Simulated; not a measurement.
# [Eu(H2O)6]3+ (EuH12O6 (+3)) (septet): one molecule under many settings

Aim: run [Eu(H2O)6]3+ (EuH12O6 (+3)) (septet) under a spread of inputs, and see what each costs and gives.

Method: the settings change from run to run; program: unnamed code, Gaussian basis.

### Step 1. The relaxed structure

The structure was relaxed beforehand with r2SCAN-D4/def2-SVP. Eu takes a core potential in def2 sets; no spin-orbit term is included.

19 atoms, charge 3, spin multiplicity 7.

Atoms are counted from 1 here; the program's logs count them from 0.

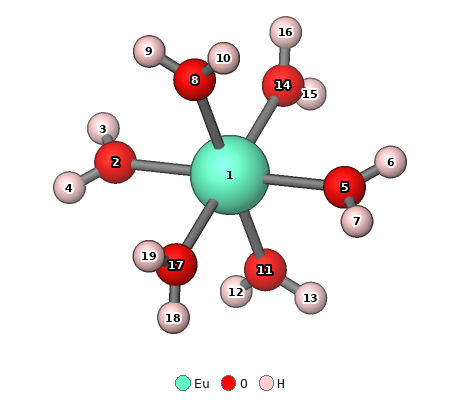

The geometry (europium green, oxygen red, hydrogen pink); atoms are numbered from 1 in the order of the file.

### Step 2. BLYP/def2-TZVP

Set apart from the defaults: atoms shaken by 0.08 Å, the search for lower states set to off.

in.yaml

```yaml
crystal:
  periodic: [false, false, false]
  atoms:
    - {symbol: Eu, position_ang: [-0.076446, -0.007430, 0.017243]}
    - {symbol: O, position_ang: [0.133236, 0.250475, 2.641160]}
    - {symbol: H, position_ang: [0.164496, 0.959619, 3.014409]}
    - {symbol: H, position_ang: [0.326396, -0.541795, 2.940333]}
    - {symbol: O, position_ang: [-0.198158, -0.195199, -2.157174]}
    - {symbol: H, position_ang: [-0.248254, 0.479420, -3.034783]}
    - {symbol: H, position_ang: [-0.117117, -1.013587, -2.962293]}
    - {symbol: O, position_ang: [2.235662, 0.225384, -0.114961]}
    - {symbol: H, position_ang: [2.953632, 0.332738, 0.670402]}
    - {symbol: H, position_ang: [2.956918, 0.153210, -0.989053]}
    - {symbol: O, position_ang: [-2.364794, -0.160326, 0.171580]}
    - {symbol: H, position_ang: [-2.752687, -0.184046, 1.147408]}
    - {symbol: H, position_ang: [-3.012230, -0.237800, -0.518831]}
    - {symbol: O, position_ang: [-0.144576, 2.444813, -0.089554]}
    - {symbol: H, position_ang: [-0.906416, 2.790695, -0.280495]}
    - {symbol: H, position_ang: [0.498207, 3.168118, -0.383106]}
    - {symbol: O, position_ang: [0.129359, -2.392394, 0.193987]}
    - {symbol: H, position_ang: [-0.481526, -2.884780, 0.194514]}
    - {symbol: H, position_ang: [1.008496, -2.833917, 0.235520]}
basis:
  gaussian: {orbitals: def2-TZVP}
total_charge: 3
magnetization: {spin_polarized: true, initial_magnetization: 6}
hamiltonian: {xc: {name: BLYP}}
scf: {lower_state_search: off}
output: {forces: true}
```

Command:

```sh
dft run in.yaml --threads 4 --pin off --events-out ev --progress --plain --max-ram 6963MiB
```

Standard output, cut to the lines that bear on the results:

```text
Functional definition: BLYP
  name "BLYP"
  cite "Becke, Phys. Rev. A 38, 3098 (1988) doi:10.1103/PhysRevA.38.3098"
  cite "Lee, Yang & Parr, Phys. Rev. B 37, 785 (1988) doi:10.1103/PhysRevB.37.785"
[...]
basis functions trapped inside cores are left out: 1
2225 factors; their error is unknown
[...]
mean field -31781.89239339 eV, -1167.9630029168 hartree, gradient 8.2e-6 eV, S^2 12.120537; 0 other end points of the search recorded, 0 dependent functions left out
[...]
reference -31781.89285781 eV, -1167.9630199838 hartree; 49, 43 occupied and 301, 307 virtual orbitals, 2225 factors
Total energy: -31781.89285781 eV, -1167.9630199838 hartree
Atom 0 at    -0.076446    -0.007430     0.017243 Å, force     0.560441     0.619649     1.832634 eV/Å
Atom 1 at     0.133236     0.250475     2.641160 Å, force    -2.729002    -7.308834   -12.464164 eV/Å
Atom 2 at     0.164496     0.959619     3.014409 Å, force     0.953090    12.844016     8.264558 eV/Å
Atom 3 at     0.326396    -0.541795     2.940333 Å, force     1.765101    -5.728388     3.970347 eV/Å
Atom 4 at    -0.198158    -0.195199    -2.157174 Å, force     0.180074    -0.947631    -8.411160 eV/Å
Atom 5 at    -0.248254     0.479420    -3.034783 Å, force     0.002867    -0.980063     3.132207 eV/Å
Atom 6 at    -0.117117    -1.013587    -2.962293 Å, force    -0.289147     1.811399     3.385002 eV/Å
Atom 7 at     2.235662     0.225384    -0.114961 Å, force     5.234752    -0.181268    -1.010628 eV/Å
Atom 8 at     2.953632     0.332738     0.670402 Å, force    -1.900867    -0.150838    -1.870661 eV/Å
Atom 9 at     2.956918     0.153210    -0.989053 Å, force    -2.610119     0.324266     2.916016 eV/Å
Atom 10 at    -2.364794    -0.160326     0.171580 Å, force     0.634617     0.176053     3.442367 eV/Å
Atom 11 at    -2.752687    -0.184046     1.147408 Å, force     0.037031    -0.023599    -2.564358 eV/Å
Atom 12 at    -3.012230    -0.237800    -0.518831 Å, force    -1.691735    -0.212579    -0.652431 eV/Å
Atom 13 at    -0.144576     2.444813    -0.089554 Å, force     8.068613    -2.525507     1.059520 eV/Å
Atom 14 at    -0.906416     2.790695    -0.280495 Å, force    -7.950212     3.560844    -1.658829 eV/Å
Atom 15 at     0.498207     3.168118    -0.383106 Å, force    -0.311992    -0.896183     0.540233 eV/Å
Atom 16 at     0.129359    -2.392394     0.193987 Å, force    14.443522    12.035315    -0.051624 eV/Å
Atom 17 at    -0.481526    -2.884780     0.194514 Å, force   -13.872333   -12.019696     0.106118 eV/Å
Atom 18 at     1.008496    -2.833917     0.235520 Å, force    -0.524701    -0.396954     0.034854 eV/Å
Dipole moment:     0.282200    -0.048992    -0.627093 e Å
Checks for a lower state left out: stability, starts, cluster_reference, orbital_swaps, neighbouring_geometries, increment
```

Run time: 16 s. Hardware: 4 threads of Arm Neoverse V2, shared host; peak memory 0.79 GiB.

Largest force 18.801 eV/Å, ⟨S²⟩ 12.121. The spin excess of 0.12 shows a contaminated determinant.

### Step 3. r2SCAN50/def2-TZVP

Options: multiplicity 9, density fitting with def2-universal-jkfit.

in.yaml

```yaml
crystal:
  periodic: [false, false, false]
  atoms:
    - {symbol: Eu, position_ang: [0.002124, -0.001794, -0.002713]}
    - {symbol: O, position_ang: [0.182708, 0.170499, 2.369511]}
    - {symbol: H, position_ang: [0.213817, 0.989014, 2.906387]}
    - {symbol: H, position_ang: [0.290450, -0.546711, 3.026959]}
    - {symbol: O, position_ang: [-0.180451, -0.169562, -2.375240]}
    - {symbol: H, position_ang: [-0.287226, 0.549370, -3.031072]}
    - {symbol: H, position_ang: [-0.220137, -0.986609, -2.913811]}
    - {symbol: O, position_ang: [2.374407, 0.181284, -0.165185]}
    - {symbol: H, position_ang: [3.028122, 0.294570, 0.554534]}
    - {symbol: H, position_ang: [2.915653, 0.211671, -0.980959]}
    - {symbol: O, position_ang: [-2.371027, -0.180012, 0.159751]}
    - {symbol: H, position_ang: [-2.911652, -0.213115, 0.975596]}
    - {symbol: H, position_ang: [-3.025296, -0.290026, -0.560023]}
    - {symbol: O, position_ang: [-0.165576, 2.370682, -0.184890]}
    - {symbol: H, position_ang: [-0.983442, 2.907902, -0.223553]}
    - {symbol: H, position_ang: [0.552559, 3.027368, -0.291947]}
    - {symbol: O, position_ang: [0.163257, -2.373542, 0.195405]}
    - {symbol: H, position_ang: [-0.557296, -3.026686, 0.307432]}
    - {symbol: H, position_ang: [0.979006, -2.914292, 0.233808]}
basis:
  gaussian: {orbitals: def2-TZVP, fitting: {mean_field: def2-universal-jkfit}}
total_charge: 3
magnetization: {spin_polarized: true, initial_magnetization: 8}
hamiltonian: {xc: {name: r2SCAN50}}
scf: {omitted_lower_state_checks: [starts]}
```

The command is unchanged.

Standard output, cut to the lines that bear on the results:

```text
Functional definition: r2SCAN50
  name "r2SCAN50"
  cite "Bursch, Neugebauer, Ehlert & Grimme, J. Chem. Phys. 156, 134105 (2022) doi:10.1063/5.0086040"
  cite "Furness, Kaplan, Ning, Perdew & Sun, J. Phys. Chem. Lett. 11, 8208 (2020) doi:10.1021/acs.jpclett.0c02405"
  cite "Furness, Kaplan, Ning, Perdew & Sun, J. Phys. Chem. Lett. 11, 9248 (2020) doi:10.1021/acs.jpclett.0c03077"
  parent r2scan
[...]
basis functions trapped inside cores are left out: 1
1116 factors; integrals over basis functions are off by at most 7.4e0 eV
[...]
mean field -31771.83022836 eV, -1167.5932251721 hartree, gradient 2.6e-6 eV, S^2 20.014809; 0 other end points of the search recorded, 0 dependent functions left out
reference -31771.83024025 eV, -1167.5932256090 hartree; 50, 42 occupied and 300, 308 virtual orbitals, 1116 factors
Total energy: -31771.83024025 eV, -1167.5932256090 hartree
Checks for a lower state left out: starts
```

Run time: 81 s. Hardware: 4 threads of Arm Neoverse V2, shared host; peak memory 1.6 GiB.

⟨S²⟩ 20.015.

### Step 4. PBE0/def2-TZVP

Options: atoms shaken by 0.03 Å, D4 dispersion.

in.yaml

```yaml
crystal:
  periodic: [false, false, false]
  atoms:
    - {symbol: Eu, position_ang: [0.007598, 0.022546, -0.007578]}
    - {symbol: O, position_ang: [0.180990, 0.152798, 2.353459]}
    - {symbol: H, position_ang: [0.196435, 0.992843, 2.944523]}
    - {symbol: H, position_ang: [0.281488, -0.534269, 3.027962]}
    - {symbol: O, position_ang: [-0.151759, -0.152455, -2.363635]}
    - {symbol: H, position_ang: [-0.266125, 0.530660, -2.999634]}
    - {symbol: H, position_ang: [-0.223023, -0.972050, -2.914002]}
    - {symbol: O, position_ang: [2.387731, 0.161094, -0.151601]}
    - {symbol: H, position_ang: [3.036973, 0.280510, 0.509427]}
    - {symbol: H, position_ang: [2.911374, 0.172372, -0.996850]}
    - {symbol: O, position_ang: [-2.364533, -0.164665, 0.147277]}
    - {symbol: H, position_ang: [-2.856761, -0.202938, 1.000484]}
    - {symbol: H, position_ang: [-3.044111, -0.261236, -0.543946]}
    - {symbol: O, position_ang: [-0.089604, 2.371044, -0.174860]}
    - {symbol: H, position_ang: [-0.946778, 2.907849, -0.304747]}
    - {symbol: H, position_ang: [0.570381, 3.069368, -0.302869]}
    - {symbol: O, position_ang: [0.182021, -2.343187, 0.166263]}
    - {symbol: H, position_ang: [-0.588962, -3.013135, 0.276510]}
    - {symbol: H, position_ang: [0.983848, -2.881417, 0.166594]}
basis:
  gaussian: {orbitals: def2-TZVP}
total_charge: 3
magnetization: {spin_polarized: true, initial_magnetization: 6}
hamiltonian: {xc: {name: PBE0}, dispersion: d4}
scf: {omitted_lower_state_checks: [starts]}
output: {forces: true}
```

The command is unchanged.

Standard output, cut to the lines that bear on the results:

```text
Functional definition: PBE0
  name "PBE0"
  cite "Adamo & Barone, J. Chem. Phys. 110, 6158 (1999) doi:10.1063/1.478522"
  cite "Perdew, Burke & Ernzerhof, Phys. Rev. Lett. 77, 3865 (1996) doi:10.1103/PhysRevLett.77.3865"
  parent pbe
[...]
basis functions trapped inside cores are left out: 1
2406 factors; their error is unknown
[...]
mean field -31776.42220232 eV, -1167.7619771028 hartree, gradient 1.5e-7 eV, S^2 12.011516; 0 other end points of the search recorded, 0 dependent functions left out
[...]
reference -31776.42224998 eV, -1167.7619788540 hartree; 49, 43 occupied and 301, 307 virtual orbitals, 2406 factors
Total energy: -31776.64586793 eV, -1167.7701966623 hartree
Atom 0 at     0.007598     0.022546    -0.007578 Å, force     0.158523    -0.154691     0.132106 eV/Å
Atom 1 at     0.180990     0.152798     2.353459 Å, force     0.021725     2.027325     1.424705 eV/Å
[...]
Atom 10 at    -2.364533    -0.164665     0.147277 Å, force    -0.205780    -0.055786     0.553507 eV/Å
Atom 11 at    -2.856761    -0.202938     1.000484 Å, force     0.222801     0.039793    -0.612710 eV/Å
Atom 12 at    -3.044111    -0.261236    -0.543946 Å, force     0.069660     0.021498     0.096438 eV/Å
Atom 13 at    -0.089604     2.371044    -0.174860 Å, force    -1.953863     1.260083    -0.468794 eV/Å
Atom 14 at    -0.946778     2.907849    -0.304747 Å, force     1.429957    -1.142225     0.352258 eV/Å
Atom 15 at     0.570381     3.069368    -0.302869 Å, force     0.446978    -0.074311     0.078702 eV/Å
Atom 16 at     0.182021    -2.343187     0.166263 Å, force    -2.007075    -1.087336     0.223816 eV/Å
Atom 17 at    -0.588962    -3.013135     0.276510 Å, force     1.762421     1.396444    -0.243686 eV/Å
Atom 18 at     0.983848    -2.881417     0.166594 Å, force     0.219471    -0.228346     0.017190 eV/Å
Dipole moment:    -0.095084     0.023483    -0.031328 e Å
Checks for a lower state left out: starts
```

It took 2.4 min on 4 threads of Arm Neoverse V2, shared host; peak memory 3.2 GiB.

Largest force 2.621 eV/Å, ⟨S²⟩ 12.012.

### Step 5. All runs side by side

```csv
level,charge,multiplicity,geometry,functions,energy (eV),time
BLYP/def2-TZVP,3,7,shaken,350,-31781.893,16 s
r2SCAN50/def2-TZVP,3,9,relaxed,350,-31771.830,81 s
PBE0/def2-TZVP,3,7,shaken,350,-31776.646,2.4 min
```

### Step 6. Outcome

| quantity | value |
| --- | --- |
| runs | 3 |
| quickest | BLYP/def2-TZVP, 16 s |
| slowest | PBE0/def2-TZVP, 2.4 min |

**Reading.** The runs differ in state or geometry as well as level, so their energies can't be set against each other. PBE0/def2-TZVP took 9 times as long as BLYP/def2-TZVP. The jobs differ in tasks and options as well as level.
